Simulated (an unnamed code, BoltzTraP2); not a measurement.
# ZnCdSe2: band edges, effective masses and transport

Wanted: the gap, valleys, effective masses and constant-relaxation-time transport of ZnCdSe2.

Program: the unnamed code. Level of theory: DFT PBEsol, scalar-relativistic, plane waves, PAW. Results are calculated unless marked as measured.

## Step 1: Starting point

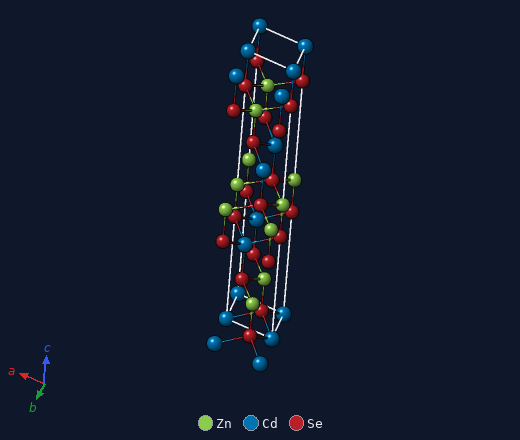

The cell as given, from a free direction (zinc green, cadmium blue, selenium red). 1×2×1 cells are drawn. This picture shows the conventional cell, with its axes. Bonds to atoms that aren't drawn are left out. Some periodic images of atoms are drawn too.

## Step 2: A first look on a coarse mesh

A cheap first run: it tells metal from semiconductor and sets the mesh and the occupations of what follows.

input.yaml

```yaml
crystal:
  lattice:
    - [2.112477, 1.219639, 6.916836]
    - [-2.112477, 1.219639, 6.916836]
    - [0.0, -2.439278, 6.916836]
  atoms:
    - { symbol: Zn, position: [0.500196, 0.500196, 0.500196] }
    - { symbol: Cd, position: [0.999172, 0.999172, 0.999172] }
    - { symbol: Se, position: [0.869654, 0.869654, 0.869654] }
    - { symbol: Se, position: [0.380978, 0.380978, 0.380978] }
kpoints:
  mp_grid: { grid: [6, 6, 6] }
hamiltonian:
  xc: pbesol
scf:
  occupations: { method: gaussian, width: 0.1 }
output:
  forces: true
  stress: true
  eigenvalues: true
```

The run is started by

```console
$ dft run input.yaml --threads 2 --pin off --max-ram 5120MiB --backend cpu --events-out ev --progress --plain --runs-dir out
```

Numbers of over 12 decimals in the logs are rounded to 6 here.

The log of the run:

```text
basis.fft_grid_basis auto: the FFT boxes are laid along the combinations [[1, 0, -1], [0, 1, -1], [0, 0, 1]] of the cell's own vectors, 4.225, 4.225 and 7.334 Å long. The dense box has 30×30×50 points. Along the cell's own vectors, as sized, it would have 50×50×50, 2.78 times as many. Of the 6 symmetry operations that the crystal satisfies within crystal.symmetry.tolerance (time reversal apart; of a slab, those that  [...]
Engine: dft, x86_64-unknown-linux-gnu
Pseudopotentials: kind: paw
Pseudopotential: Zn, paw, valence charge 12, recommended cutoff 420 eV (normal), Zn.paw
Pseudopotential: Cd, paw, valence charge 20, recommended cutoff 420 eV (normal), Cd.paw
Pseudopotential: Se, paw, valence charge 16, recommended cutoff 420 eV (normal), Se.paw
Functional definition: PBEsol
  exchange = pbesol_x
  correlation = pbesol_c
Crystal: 4 atoms, lattice volume = 106.926 Å³
Basis set: ecut = 420 eV, 2105 PW (Γ), FFT grids on a1−a3, a2−a3, a3, exchange–correlation on 60×60×100 points (8 copies of the dense FFT grid, shifted against one another)
Bands: 39, of which v1, the nominal top of the filled ones, is band 32 counted from 1 (31 counted from 0)
Symmetry: 6 space group operations
Space group: R3m (ITA 160), of the structure as read, at distance tolerance 4.7e-5 Å
k-points: 32 of 216 (time reversal used)
Non-local potential: Zn, projectors of the file, l = 0: 2, l = 1: 2, l = 2: 3, l = 3: 1
Non-local potential: Cd, projectors of the file, l = 0: 3, l = 1: 2, l = 2: 2, l = 3: 1
Non-local potential: Se, projectors of the file, l = 0: 2, l = 1: 2, l = 2: 3, l = 3: 1
PAW form: soft (Blöchl's): semilocal exchange-correlation on the pseudo side does not see the compensation charge
PAW frozen core: Zn, regenerated for the run's functional, and the local potential with it (the file was generated under x = pbe(κ = 0.804, μ = 0.219515), c = pbe(β = 0.066725))
PAW frozen core: Cd, regenerated for the run's functional, and the local potential with it (the file was generated under x = pbe(κ = 0.804, μ = 0.219515), c = pbe(β = 0.066725))
PAW frozen core: Se, regenerated for the run's functional, and the local potential with it (the file was generated under x = pbe(κ = 0.804, μ = 0.219515), c = pbe(β = 0.066725))
PAW one-centre angular grid: Zn, 590 points (default); XC on 64 Gauss nodes
PAW one-centre angular grid: Cd, 590 points (default); XC on 64 Gauss nodes
PAW one-centre angular grid: Se, 590 points (default); XC on 64 Gauss nodes
Initial density: superposition of atomic densities (neutral atoms: chi_scale 0, normalization atom), corrected by the library's trained network
Initial wavefunctions: pseudopotential atomic-orbital guess
Functional: x = pbesol(κ = 0.804, μ = 0.123457), c = pbesol(β = 0.046)
SCF iter   1: F=—  HF=-22315.703119 eV  |F-HF|=—  |Δ(HF+E_count)|=         —  Δρ=3.87e-3  dr2=1.94e-2  ethr=1.77e-3  ⟨swp⟩=6.2  Hψ=4613  notcnv=0  defer=2
preconditioner: auto → Resta (q_TF=auto, 2.505 Å⁻¹)  ε∞=4.6  [insulator: Δε(μ)=0.470 eV  Ē_g=11.289 eV  σ=0.100 eV  W_gap=1.00  n_scr=28 (ndim 8)  ℏωp=21.5 eV  f_vac=0.177  D(μ)=0.00/eV (n_scr^D=0)  ε∞_Penn≈4.6]
SCF iter   2: F=—  HF=-22315.698330 eV  |F-HF|=—  |Δ(HF+E_count)|=   4.79e-3  Δρ=1.49e-3  dr2=4.06e-3  ethr=3.02e-5  ⟨swp⟩=2.2  Hψ=2085  notcnv=0  defer=4
SCF iter   3: F=—  HF=-22315.697800 eV  |F-HF|=—  |Δ(HF+E_count)|=   5.30e-4  Δρ=8.45e-4  dr2=8.18e-4  ethr=6.35e-6  ⟨swp⟩=2.0  Hψ=1549  notcnv=0
automatic band count: iteration 3 solves 38 bands in place of 39: the levels show a gap, and the empty bands left out lie too high to hold charge; the band table lists the bands solved (type scf.n_extra_bands for more)
SCF iter   4: F=—  HF=-22315.697790 eV  |F-HF|=—  |Δ(HF+E_count)|=   9.21e-6  Δρ=3.87e-4  dr2=1.62e-4  ethr=1.28e-6  ⟨swp⟩=2.0  Hψ=1537  notcnv=0
SCF iter   5: F=—  HF=-22315.697854 eV  |F-HF|=—  |Δ(HF+E_count)|=   6.32e-5  Δρ=1.54e-4  dr2=3.76e-5  ethr=2.53e-7  ⟨swp⟩=2.0  Hψ=1561  notcnv=0
SCF iter   6: F=—  HF=-22315.697905 eV  |F-HF|=—  |Δ(HF+E_count)|=   5.18e-5  Δρ=4.25e-5  dr2=1.96e-6  ethr=5.87e-8  ⟨swp⟩=2.0  Hψ=1685  notcnv=0
SCF iter   7: F=—  HF=-22315.697909 eV  |F-HF|=—  |Δ(HF+E_count)|=   3.26e-6  Δρ=1.67e-5  dr2=2.83e-7  ethr=3.06e-9  ⟨swp⟩=2.0  Hψ=2178  notcnv=0
SCF iter   8: F=-22315.697909 eV  HF=-22315.697909 eV  |F-HF|=3.67e-8  |Δ(HF+E_count)|=   2.43e-7  Δρ=4.30e-6  dr2=1.91e-8  ethr=1.56e-10  ⟨swp⟩=6.9  Hψ=5369  notcnv=0
SCF 1 converged in 8 iterations: F = -22315.697909 eV  dr2 = 1.91e-8
  greatest PAW one-centre occupation: 1.000 electrons in one spin orbital (limit 2), on the Cd atom at site 1 (counted from 0), in its partial waves of l = 0
SCF converged after 8 iterations
Free energy (F): -22315.697909 eV
Harris-Foulkes:  -22315.697909 eV  (|F-HF|=3.67e-8)
Internal energy: -22315.697908 eV  (E = F + TS)
E sigma→0 (E₀):  -22315.697908 eV
Entropy (-TS):   -0.000001 eV (-0.000 meV/atom)
Fermi energy:    6.675136 eV
--- Per-component energies (eV) ---
  E_band       = -1316.131902
  E_kinetic    = 871.042289
  E_local      = -11007.522905  (includes V_loc(G=0)·N_el)
  E_nonlocal   = -532.232174
  E_hartree    = 5161.355832
  E_xc         = -515.819502
  E_vxc        = -467.162289  (∫ρ·V_xc dr)
  E_paw        = -9542.101623  (= ΣΔE_a)
  E_vpaw       = -502.969443  (= ΣTr[D̂ρ^β])
  E_aug_tail   = -0.001536  (compensation charges beyond the density's cutoff)
  E_ewald      = -6753.574504
  E_core_change = 3.156215  (= ΣΔE_core)
  E_smearing   = -0.000001  (= −TS)
  E_closure    = 0.000000  (closes the sum)
  Σ components = -22315.697909   (vs F -22315.697909, Δ=0.00e0)
--- Forces (eV/Å), atoms counted from 1 ---
  atom   1  Zn    -0.00000000     0.00000000     0.00004625
  atom   2  Cd    -0.00000000     0.00000000    -0.04799305
  atom   3  Se     0.00000000    -0.00000000     0.05595086
  atom   4  Se     0.00000000    -0.00000000    -0.00800422
  max |Σ_I F_I| component: 1.56e-7 eV/Å
--- Stress (GPa, compression-positive) ---
       -3.013078      -0.000000       0.000000
       -0.000000      -3.013078      -0.000000
        0.000000      -0.000000      -2.987922
  P = ⅓ Tr σ = -3.0047 GPa (-30.047 kbar)
--- Band table (eV; the first three rows and the last of 32) ---
  k-point 0: bands = [... 28 lower, 5.5486, 6.2893, 6.4131, 6.4131, 6.9230, 8.6995, 12.0748, 12.0748, ... 2 higher]
  k-point 1: bands = [... 28 lower, 4.9274, 5.3317, 6.0648, 6.0853, 8.3989, 9.6760, 11.5228, 12.0605, ... 2 higher]
  k-point 2: bands = [... 28 lower, 3.7201, 4.9640, 5.2793, 5.5103, 9.5113, 10.1591, 11.1473, 12.1356, ... 2 higher]
  k-point 31: bands = [... 28 lower, 5.7397, 5.7397, 6.1587, 6.1587, 8.3041, 8.9985, 11.6367, 12.3813, ... 2 higher]
```

Elapsed: 5.2 s, on 2 threads of Intel Xeon Platinum 8259CL at 2.50GHz (Skylake/Cascade Lake), shared host; peak memory 0.48 GiB.

Numbers from this step:

```
free energy                         : -22315.6979 eV
pressure                            : -3.005 GPa
energy per atom                     : -5578.9245 eV
volume per atom                     : 26.73 Å³
VBM k                               : 0, 0, 0
CBM k                               : 0, 0, 0
gap on the ground-state mesh        : 0.5099 eV
direct gap on the ground-state mesh : 0.5099 eV
```

Force by atom:

| atom | x (eV/Å) | y (eV/Å) | z (eV/Å) | size |
| --- | --- | --- | --- | --- |
| Zn1 | 0.0000 | 0.0000 | 0.0000 | 0.0000 |
| Cd2 | 0.0000 | 0.0000 | -0.0480 | 0.0480 |
| Se3 | 0.0000 | 0.0000 | 0.0560 | 0.0560 |
| Se4 | 0.0000 | 0.0000 | -0.0080 | 0.0080 |

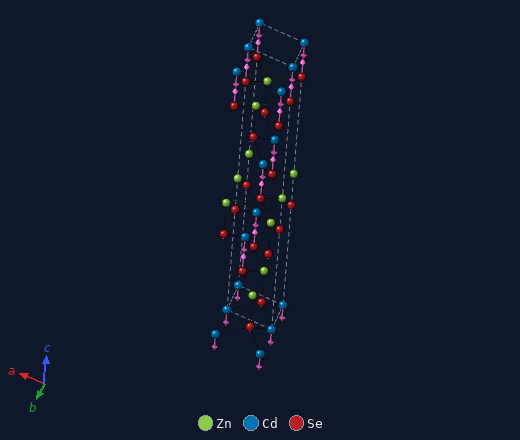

Force as arrows, the longest 0.0560 eV/Å. Bonds to atoms that aren't drawn are left out. 1×2×1 conventional cells are drawn. Some periodic images of atoms are drawn too.

The cell starts stretched (-3.0 GPa), and the mesh shows a gap of 0.51 eV.

## Step 3: Relaxing the structure

Band edges move by tens of meV for each per cent of volume, so cell and ions are relaxed before anything is read from the bands.

input.yaml, the sections that differ from step 2:

```yaml
kpoints:
  mp_grid: { grid: [12, 12, 12] }
scf:
  occupations: { method: gaussian, width: 0.02 }
output:
  forces: true
  stress: true
  eigenvalues: true
  write_density: true
  write_potential: true
  elf: true
  volumetric_format: npy
relax:
  adjacent_minimum: "off"
  f_tol: 0.005
  max_steps: 80
  cell: { stress_tol: 0.05 }
# crystal, hamiltonian: as in step 2
```

The log of the run:

```text
[...]
Crystal: 4 atoms, lattice volume = 106.926 Å³
Basis set: ecut = 420 eV, 2105 PW (Γ), FFT grids on a1−a2, a2, −a2+a3, exchange–correlation on 60×100×60 points (8 copies of the dense FFT grid, shifted against one another)
Bands: 39, of which v1, the nominal top of the filled ones, is band 32 counted from 1 (31 counted from 0)
Symmetry: 6 space group operations
[...]
k-points: 189 of 1728 (time reversal used)
[...]
SCF iter   1: F=—  HF=-22315.709109 eV  |F-HF|=—  |Δ(HF+E_count)|=         —  Δρ=3.96e-3  dr2=2.05e-2  ethr=1.77e-3  ⟨swp⟩=6.3  Hψ=28344  notcnv=0
[...]
SCF iter   8: F=-22315.703620 eV  HF=-22315.703620 eV  |F-HF|=3.94e-8  |Δ(HF+E_count)|=   3.05e-7  Δρ=4.37e-6  dr2=2.00e-8  ethr=1.56e-10  ⟨swp⟩=12.1  Hψ=54694  notcnv=0
SCF 1 converged in 8 iterations: F = -22315.703620 eV  dr2 = 2.00e-8
  Residual-converged pass: ⟨swp⟩=1.0  Hψ=8130  notcnv=0  max |occ|·‖R‖ = 7.1e-9 eV (tolerance 1.0e-8 eV)  dr2=2.00e-8  dr2_onsite=3.36e-9  max |Δocc| = 2.5e-81
[...]
relax step   1: F+E_penalty+E_count = -22315.70361956 eV  Δ(F+E_penalty+E_count) = +0.000e0 eV  max|allowed force component| = 5.457e-2 eV/Å  Δτ_max = 0.0000 Å  P = -3.010 GPa  Ω = 106.926 Å³  (8 SCF iters, dr2 threshold 1.00e-7 eV, accepted)
Crystal: 4 atoms, lattice volume = 99.755 Å³
Basis set: ecut = 420 eV, 1919 PW (Γ), FFT grids on a1−a2, a2, −a2+a3, exchange–correlation on 60×100×60 points (8 copies of the dense FFT grid, shifted against one another)
[...]
iter 1 solved again at ethr=1.41e-5 eV; its pass at ethr=3.10e-3 eV (dr2=9.01e-3 eV) is discarded
[...]
SCF iter   7: F=-22315.760230 eV  HF=-22315.760229 eV  |F-HF|=8.49e-8  |Δ(HF+E_count)|=   3.77e-6  Δρ=1.65e-5  dr2=2.54e-7  ethr=6.25e-10  ⟨swp⟩=6.2  Hψ=49745  notcnv=0
the search or the solves at the SCF's close seem to have found levels that the self-consistency loop had missed (the run counts 1). By its estimate they hold under 1e-12 electrons; where the run keeps them, the occupations were computed again with them
SCF 2 converged in 7 iterations: F = -22315.760230 eV  dr2 = 2.54e-7
relax step   2: F+E_penalty+E_count = -22315.76022951 eV  Δ(F+E_penalty+E_count) = -5.661e-2 eV  max|allowed force component| = 2.971e-1 eV/Å  Δτ_max = 0.0275 Å  P = +0.597 GPa  Ω = 99.755 Å³  energy of the carried Pulay correction = +1.575e-3 eV  (7 SCF iters, dr2 threshold 4.00e-7 eV, accepted)
Crystal: 4 atoms, lattice volume = 100.565 Å³
Basis set: ecut = 420 eV, 1925 PW (Γ), FFT grids on a1−a2, a2, −a2+a3, exchange–correlation on 60×100×60 points (8 copies of the dense FFT grid, shifted against one another)
[...]
SCF iter   7: F=-22315.768384 eV  HF=-22315.768384 eV  |F-HF|=7.74e-9  |Δ(HF+E_count)|=   2.06e-7  Δρ=7.79e-6  dr2=5.96e-8  ethr=6.25e-10  ⟨swp⟩=9.0  Hψ=53150  notcnv=0
SCF 3 converged in 7 iterations: F = -22315.768384 eV  dr2 = 5.96e-8
[...]
relax step   3: F+E_penalty+E_count = -22315.76838387 eV  Δ(F+E_penalty+E_count) = -8.154e-3 eV  max|allowed force component| = 7.198e-2 eV/Å  Δτ_max = 0.0331 Å  P = -0.011 GPa  Ω = 100.565 Å³  energy of the carried Pulay correction = +1.391e-3 eV  (7 SCF iters, dr2 threshold 4.00e-7 eV, accepted)
[...]
relax step   4: F+E_penalty+E_count = -22315.76886838 eV  Δ(F+E_penalty+E_count) = -4.845e-4 eV  max|allowed force component| = 2.281e-3 eV/Å  Δτ_max = 0.0076 Å  P = -0.017 GPa  Ω = 100.605 Å³  energy of the carried Pulay correction = +1.382e-3 eV  (5 SCF iters, dr2 threshold 3.24e-7 eV, accepted)
[...]
SCF iter   8: F=-22315.767464 eV  HF=-22315.767464 eV  |F-HF|=7.28e-12  |Δ(HF+E_count)|=  8.00e-11  Δρ=1.20e-7  dr2=1.69e-11  ethr=1.00e-12  ⟨swp⟩=6.0  Hψ=32988  notcnv=0
SCF 5 converged in 8 iterations: F = -22315.767464 eV  dr2 = 1.69e-11
relax step   5: F+E_penalty+E_count = -22315.76746355 eV  Δ(F+E_penalty+E_count) = +1.405e-3 eV  max|allowed force component| = 2.305e-3 eV/Å  Δτ_max = 0.0000 Å  P = -0.018 GPa  Ω = 100.605 Å³  stress off target by 2.47e-2 GPa  SCF on the basis re-selected at this cell (its energy is not comparable with the rows above)  (8 SCF iters)
basis re-selected at this cell: Δ(F+E_penalty+E_count) = +1.405e-3 eV, ΔP = -0.001 GPa vs the last step (what re-selecting the basis moved, of the pressure what is left beyond the Pulay correction that the steps carried, after the strain that the cell walked since its last selection, with what the two solves' SCF thresholds leave and, on support functions, any second-order correction that the steps lacked; it is no m [...]
SCF converged after 8 iterations
Free energy (F): -22315.767464 eV
[...]
Internal energy: -22315.767464 eV  (E = F + TS)
E sigma→0 (E₀):  -22315.767464 eV
Fermi energy:    7.598956 eV
[...]
--- Forces (eV/Å), atoms counted from 1 ---
  atom   1  Zn    -0.00000000    -0.00000000     0.00105244
  atom   2  Cd     0.00000000     0.00000000    -0.00230477
  atom   3  Se     0.00000000     0.00000000     0.00155991
  atom   4  Se     0.00000000     0.00000000    -0.00030736
  max |Σ_I F_I| component: 2.19e-7 eV/Å
--- Stress (GPa, compression-positive) ---
       -0.024681       0.000000       0.000000
        0.000000      -0.024681       0.000000
        0.000000       0.000000      -0.004724
  P = ⅓ Tr σ = -0.0180 GPa (-0.180 kbar)
--- Band table (eV; the first three rows and the last of 189) ---
  k-point 0: bands = [... 28 lower, 6.2913, 7.0937, 7.2841, 7.2841, 7.9134, 9.6805, 12.8942, 12.9049, ... 3 higher]
  k-point 1: bands = [... 28 lower, 6.2225, 6.6309, 7.0626, 7.1826, 8.5638, 10.0295, 12.6961, 13.0347, ... 3 higher]
  k-point 2: bands = [... 28 lower, 5.7450, 6.0454, 6.8544, 6.9229, 9.3912, 10.6896, 12.3486, 12.9139, ... 3 higher]
  k-point 188: bands = [... 28 lower, 6.4861, 6.4861, 7.0167, 7.0167, 9.2551, 10.0413, 12.5194, 13.2133, ... 3 higher]
--- Relaxed structure (4 steps of the walk, 4 accepted, 1 SCFs on fresh bases) ---
  F+E_penalty+E_count = -22315.76746355 eV   max|allowed force component| = 2.305e-3 eV/Å   (the final SCF, on the basis selected at the relaxed cell)
  cell:  # Å, volume = 100.6047 Å³
    - [2.065191, 1.192338, 6.809379]
    - [-2.065191, 1.192338, 6.809379]
    - [4.041322875167644e-18, -2.384677, 6.809379]
  atoms:
    - { symbol: Zn, position: [0.500597, 0.500597, 0.500597] }
    - { symbol: Cd, position: [0.998131, 0.998131, 0.998131] }
    - { symbol: Se, position: [0.869763, 0.869763, 0.869763] }
    - { symbol: Se, position: [0.381510, 0.381510, 0.381510] }
```

Elapsed: 3.1 min, on 2 threads; peak memory 0.94 GiB.

Step by step:

| step | energy less that of the first step (eV) | largest force component (eV/Å) | pressure (GPa) | volume (Å³) |
| --- | --- | --- | --- | --- |
| 1 | 0.0000 | 0.0546 | -3.01 | 106.93 |
| 2 | -0.0566 | 0.2971 | 0.60 | 99.75 |
| 3 | -0.0648 | 0.0720 | -0.01 | 100.56 |
| 4 | -0.0652 | 0.0023 | -0.02 | 100.60 |
| 5* | -0.0638 | 0.0023 | -0.02 | 100.60 |

Relaxation steps marked * repeat the geometry before them on a plane-wave basis chosen anew for their cell, so energy and pressure can jump there.

The run keeps the 6 symmetry operations that it works with, so distortions that break them were not tested.

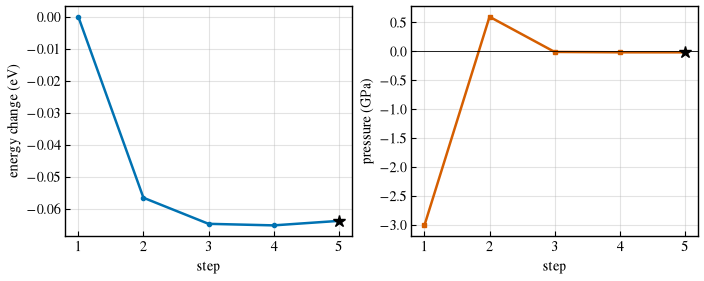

Energy and pressure along the relaxation. Stars mark steps on a basis chosen anew.

| conventional cell, symmetrised | before | after | change |
| --- | --- | --- | --- |
| a (Å) | 4.225 | 4.130 | -2.2 % |
| b (Å) | 4.225 | 4.130 | -2.2 % |
| c (Å) | 20.751 | 20.428 | -1.6 % |
| volume (Å³/atom) | 26.73 | 25.15 | -5.9 % |

The atoms that moved most (Å, as changes of fractional coordinates times the final cell):

| atom | dx | dy | dz | length |
| --- | --- | --- | --- | --- |
| Cd2 | 0.000 | 0.000 | -0.021 | 0.021 |
| Se4 | 0.000 | 0.000 | 0.011 | 0.011 |
| Zn1 | 0.000 | 0.000 | 0.008 | 0.008 |

Numbers from this step:

```
free energy                         : -22315.7675 eV
pressure                            : -0.01803 GPa
energy per atom                     : -5578.9419 eV
volume per atom                     : 25.15 Å³
gap on the ground-state mesh        : 0.6293 eV
direct gap on the ground-state mesh : 0.6293 eV
```

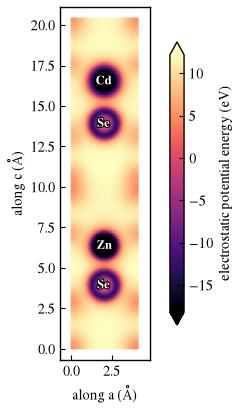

Electrostatic potential energy in the ac plane of the conventional cell at fractional y = 0.000, with atoms of Zn and Cd and Se within 0.2 Å of it. With pseudopotentials it is smooth inside the atoms' cores, unlike the true potential. The map starts off the cell's origin, so that atoms lie inside it.

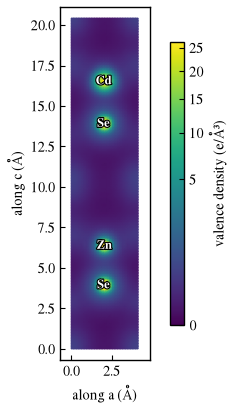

Valence density in the ac plane of the conventional cell at fractional y = 0.000, with atoms of Zn and Cd and Se within 0.2 Å of it. It is the smooth field of the valence electrons, not physical close to the nuclei. The map starts off the cell's origin, so that atoms lie inside it. The colour scale is stretched toward low values.

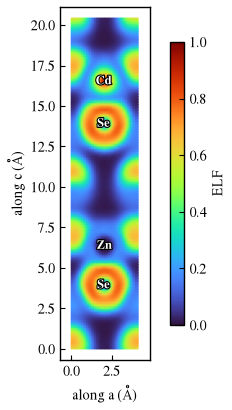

ELF in the ac plane of the conventional cell at fractional y = 0.000, with atoms of Zn and Cd and Se within 0.2 Å of it. It is the smooth field of the valence electrons, not physical close to the nuclei. The map starts off the cell's origin, so that atoms lie inside it.

The cell shrank by 5.9 % in volume. First to last step the energy falls by 0.064 eV, across changes of basis; the largest move, 0.021 Å, is that of Cd2.

## Step 4: Tighter thresholds

The runs that follow take small differences, which need a base closer to rest than an ordinary relaxation gives.

input.yaml

```yaml
crystal:
  lattice:
    - [2.0651905709, 1.192338332, 6.8093785144]
    - [-2.0651905709, 1.192338332, 6.8093785144]
    - [0.0, -2.384676664, 6.8093785144]
  atoms:
    - { symbol: Zn, position: [0.5005966692, 0.5005966692, 0.5005966692] }
    - { symbol: Cd, position: [0.9981311308, 0.9981311308, 0.9981311308] }
    - { symbol: Se, position: [0.8697626562, 0.8697626562, 0.8697626562] }
    - { symbol: Se, position: [0.3815095438, 0.3815095438, 0.3815095438] }
kpoints:
  mp_grid: { grid: [12, 12, 12] }
hamiltonian:
  xc: pbesol
scf:
  occupations: { method: fixed }
output:
  forces: true
  stress: true
  eigenvalues: true
relax:
  adjacent_minimum: "off"
  f_tol: 0.001
  max_steps: 60
  cell: { stress_tol: 0.01 }
```

The log of the run:

```text
[...]
Crystal: 4 atoms, lattice volume = 100.605 Å³
Basis set: ecut = 420 eV, 1925 PW (Γ), FFT grids on a1−a3, a2−a3, a3, exchange–correlation on 60×60×100 points (8 copies of the dense FFT grid, shifted against one another)
Bands: 39, of which v1, the nominal top of the filled ones, is band 32 counted from 1 (31 counted from 0)
Symmetry: 6 space group operations
[...]
--- Relaxed structure (3 steps of the walk, 3 accepted, 1 SCFs on fresh bases) ---
[...]
cell:  # Å, volume = 100.5687 Å³
    - [2.064654, 1.192028, 6.810482]
    - [-2.064654, 1.192028, 6.810482]
    - [0, -2.384057, 6.810482]
  atoms:
    - { symbol: Zn, position: [0.500595, 0.500595, 0.500595] }
    - { symbol: Cd, position: [0.998100, 0.998100, 0.998100] }
    - { symbol: Se, position: [0.869777, 0.869777, 0.869777] }
    - { symbol: Se, position: [0.381528, 0.381528, 0.381528] }
[key lines of the parts left out:]
SCF converged after 6 iterations
Free energy (F): -22315.767469 eV
Fermi energy:    7.290404 eV
P = ⅓ Tr σ = 0.0003 GPa (0.003 kbar)
```

Elapsed: 1.8 min, on 2 threads; peak memory 0.89 GiB.

Little changed from the start: no atom moved by 0.005 Å and no cell edge by 0.1 %.

This step gave:

* pressure: 2.84e-4 GPa
* volume per atom: 25.14 Å³
* gap on the ground-state mesh: 0.6287 eV
* direct gap on the ground-state mesh: 0.6287 eV

(Part 1 of 3 ends here.)

[Launcher and loader lines and one remark on files are left out of these logs.]

[Logs are printed without paths, hosts, clocks, repeated set-up lines and the standing remarks that a program may print on its own settings, such as how far it seeks lower states.]

[Hosts, paths, dates, database ids (printed as entryN), source tags and the programs' standing remarks are cut or masked in the printed files.]
